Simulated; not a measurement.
## LaGaO3, mode at q = (-0.5, -0.5, -0.5) of 213.0i cm⁻¹, pattern of space group no. 74: energy from the parent against largest atomic shift, fitted and tested on a withheld row

System: LaGaO3, mode at q = (-0.5, -0.5, -0.5) of 213.0i cm⁻¹, pattern of space group no. 74, 2 La, 2 Ga and 6 O in the cell. Cell as run: a = 5.466, b = 5.466, c = 5.466 Å, angles 90.0, 60.0, 60.0°, 10 atoms. From the study “What LaGaO3 (Pm-3m) distorts into”.

Method: DFT PBEsol, scalar-relativistic, plane waves, PAW; PAW set soft_1. Settings shared by all rows: cutoff 420 eV. Of the 4 patterns followed to their end from this parent, this one reaches the lowest energy. Another end point lies within 1 meV/atom; how such a difference moves with mesh and cutoff was not tested. Each path keeps the symmetry of its pattern, so a lower phase may lie along a pattern not tried. Spin-orbit coupling is left out, which can matter for the heavy elements here.

Computed values, one withheld:

```csv
largest atomic shift (Å),energy from the parent (meV/atom)
0,0.00
0.04,-0.85
0.08,-3.34
0.14,?
0.22,-21.76
0.32,-37.10
0.45,-42.84
0.6,3.13
```

What energy from the parent should the row at largest atomic shift = 0.14 Å hold? Fit a suitable law to the other rows.

**Law.** Measured from the parent, where it is zero, the energy is expanded in even powers of the amplitude, as for a mode whose two signs are alike. In symbols, E = c2 u² + c4 u⁴ + c6 u⁶, with energy from the parent in meV/atom.

**Fit.** Least squares on 6 rows gives c2 = -527.07, c4 = 1648.96 and c6 = -446.496.

```csv
largest atomic shift (Å),computed,fit,computed − fit
0.04,-0.85,-0.839,-0.011
0.08,-3.34,-3.306,-0.034
0.22,-21.76,-21.698,-0.062
0.32,-37.10,-37.161,0.061
0.45,-42.84,-42.822,-0.018
0.6,3.13,3.128,0.002
```

The quadratic term is negative, so the parent is unstable along this mode; the fit's minimum lies at u = 0.414 Å, 44.1 meV/atom down.

**Prediction.** At largest atomic shift = 0.14 Å the law predicts -9.700 meV/atom. The computed value is -9.78 meV/atom, 0.080 below the prediction (0.8 % of it). The row lies between fitted rows, so this is an interpolation. The miss is 2 times the rms residual of the fit, 0.039.

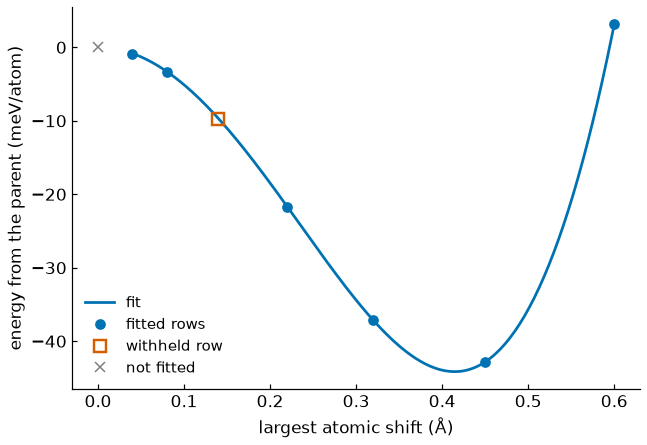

The rows, the fitted law and the withheld row.

Measured cost of this study's runs, whether or not they are used above (PBEsol, LaGaO3, cutoff 420 eV), all on 4 threads of Arm Neoverse V1, shared host:

| run | atoms | k-mesh | q-mesh | runs | wall time |
| --- | --- | --- | --- | --- | --- |
| SCF | 5 | 6×6×6 | – | 1 | 1.9 s |
| cell relaxation | 5 | 6×6×6 | – | 1 | 4.7 s |
| cell relaxation | 5 | 8×8×8 | – | 1 | 2.7 s |
| DFPT phonons and Raman tensors | 5 | 8×8×8 | – | 1 | 2.5 min |
| DFPT phonons | 5 | 8×8×8 | 4×4×4 | 3 | 13 to 15 min each |
| SCF | 5 | 8×8×8 | – | 2 | 1.2 to 1.3 s each |
| SCF | 10 | 6×6×6 | – | 24 | 2.4 to 7.4 s each |
| cell relaxation | 10 | 6×6×6 | – | 4 | 8.9 to 31 s each |
| DFPT phonons | 10 | 6×6×6 | – | 2 | 5.8 to 6.9 min each |

[Logs are printed without paths, hosts, clocks, repeated set-up lines and the standing remarks that a program may print on its own settings, such as how far it seeks lower states.]

[Hosts, paths, dates, database ids (printed as entryN), source tags and the programs' standing remarks are cut or masked in the printed files.]
